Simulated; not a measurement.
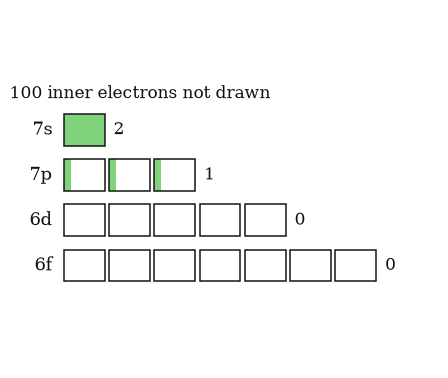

The outer shells as the input fills them: a box for each of the 2l + 1 orbitals, shaded by the share of the shell that is filled, with the electron count at the right.

**Atomic calculation, with input and output: Lr**

A free Lr atom in the configuration [Rn] 5f14 7s2 7p1 (open shells shared over both j by 2j + 1). Computed at this level: Dirac Kohn-Sham, PBE, spin-unpolarised, spherical densities, finite nucleus (the in-house radial solver).

### Input file
```
Z 103
configuration [Rn] 5f14 7s2 7p1 6d0 6f0
relativity Dirac
functional pbe,pbe
spin unpolarised
j_filling average
nucleus finite rms 5.9465 fm
c 137.035999084
```

Energies in input and log are in hartree, lengths in bohr (the nuclear radius in fm).

Hardware: 1 CPU thread, shared host.

### Log
```
1s1/2   1   2.0000       -5631.96257589
2s1/2   1   2.0000       -1100.29438520
2p1/2   1   2.0000       -1067.31123612
2p3/2   1   4.0000        -816.31103042
3s1/2   1   2.0000        -287.38165143
3p1/2   1   2.0000        -271.78343817
3p3/2   1   4.0000        -212.27171451
3d3/2   1   4.0000        -187.77905848
3d5/2   1   6.0000        -176.62483845
4s1/2   1   2.0000         -77.85583894
4p1/2   1   2.0000         -70.48100440
4p3/2   1   4.0000         -54.11325028
4d3/2   1   4.0000         -42.51717254
4d5/2   1   6.0000         -39.66513071
4f5/2   1   6.0000         -24.38626122
4f7/2   1   8.0000         -23.58017684
5s1/2   1   2.0000         -18.25912375
5p1/2   1   2.0000         -15.14433128
5p3/2   1   4.0000         -10.79861575
5d3/2   1   4.0000          -6.24863275
5d5/2   1   6.0000          -5.61266548
5f5/2   1   6.0000          -0.56810571
5f7/2   1   8.0000          -0.47059535
6s1/2   1   2.0000          -2.66870204
6p1/2   1   2.0000          -1.71771834
6p3/2   1   4.0000          -1.03947672
7s1/2   1   2.0000          -0.23869405
7p1/2   1   0.3333          -0.10022989
7p3/2   1   0.6667          -0.06079203
6d3/2   1   0.0000          -0.12544461
6d5/2   1   0.0000          -0.09661900
6f5/2   1   0.0000           0.00026194
6f7/2   1   0.0000           0.00026194
Etot -37726.46604048708
Ekin 49650.49845356254
Encl -100604.60719045432
Eh 13821.961193089293
Exc -594.3184966845981
err 1.7395168246090052e-09
it 16
```

### Orbitals

```csv
orbital,occupation,energy (eV),⟨r⟩ (bohr),outer maximum (bohr)
1s,2,−153253.5,0.01143,0.00650
2s,2,−29940.5,0.04704,0.0405
2p1/2,2,−29043.0,0.03733,0.0277
2p3/2,4,−22213.0,0.04918,0.0382
3s,2,−7820.1,0.1234,0.115
3p1/2,2,−7395.6,0.1149,0.106
3p3/2,4,−5776.2,0.1361,0.126
3d3/2,4,−5109.7,0.1165,0.0961
3d5/2,6,−4806.2,0.1225,0.101
4s,2,−2118.6,0.2656,0.255
4p1/2,2,−1917.9,0.2620,0.250
4p3/2,4,−1472.5,0.3018,0.288
4d3/2,4,−1157.0,0.2947,0.275
4d5/2,6,−1079.3,0.3059,0.285
4f5/2,6,−663.584,0.2873,0.236
4f7/2,8,−641.649,0.2926,0.241
5s,2,−496.856,0.5361,0.516
5p1/2,2,−412.098,0.5500,0.524
5p3/2,4,−293.845,0.6330,0.600
5d3/2,4,−170.034,0.6869,0.631
5d5/2,6,−152.728,0.7147,0.654
6s,2,−72.619,1.176,1.07
6p1/2,2,−46.741,1.301,1.16
6p3/2,4,−28.286,1.585,1.38
5f5/2,6,−15.459,0.9755,0.756
5f7/2,8,−12.806,1.011,0.772
7s,2,−6.495,3.343,2.84
6d3/2,0,−3.414,2.730,1.94
7p1/2,0.333,−2.727,4.414,3.62
6d5/2,0,−2.629,3.021,2.11
7p3/2,0.667,−1.654,5.535,4.49
```

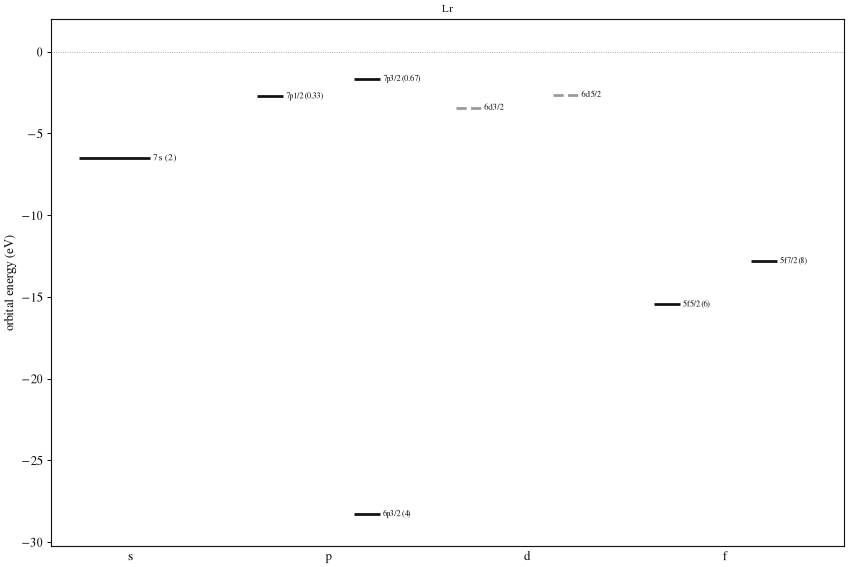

The outer levels are drawn (occupations in brackets, the lower j at the left of each column, empty levels dashed). The highest occupied level is 7p3/2 at −1.65 eV. The highest 5 occupied levels, from the top down, are 7p3/2 (−1.65 eV), 7p1/2 (−2.73 eV), 7s (−6.50 eV), 5f7/2 (−12.8 eV), 5f5/2 (−15.5 eV). The lowest empty level drawn is 6d3/2 at −3.41 eV, below the highest occupied one, so this filling isn't the aufbau one. Spin-orbit splittings: 7p 1.07 eV, 6d 0.784 eV, 5f 2.65 eV. The order isn't aufbau: the empty 6d3/2 and 6d5/2 levels lie under the highest occupied one.

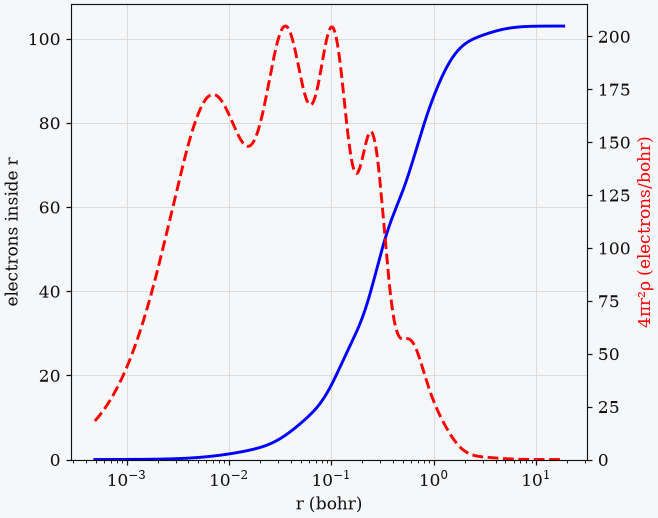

The number of electrons inside radius r (solid) and the radial density 4πr²ρ (dashed). The count levels off at 103 electrons. Half of them lie within 0.325 bohr, 90 % within 1.30 bohr and 99 % within 4.25 bohr. The radial density has minima at 0.0154, 0.0623, 0.175 and 0.502 bohr, where the count stands at 2.2, 10.7, 30.2 and 64.2; these part the shells that the density resolves.

### Results in brief

```
                       quantity                 value
                        outcome             converged
                   total energy   −37726.4660 hartree
                 kinetic energy    49650.4985 hartree
        electron–nucleus energy  −100604.6072 hartree
                 Hartree energy    13821.9612 hartree
    exchange–correlation energy   −594.318497 hartree
radius at density 0.001 e/bohr³             5.25 bohr
                 SCF iterations                    16
```

Run time: the run behind this took 0.23 s of wall time on one thread (processor not recorded).
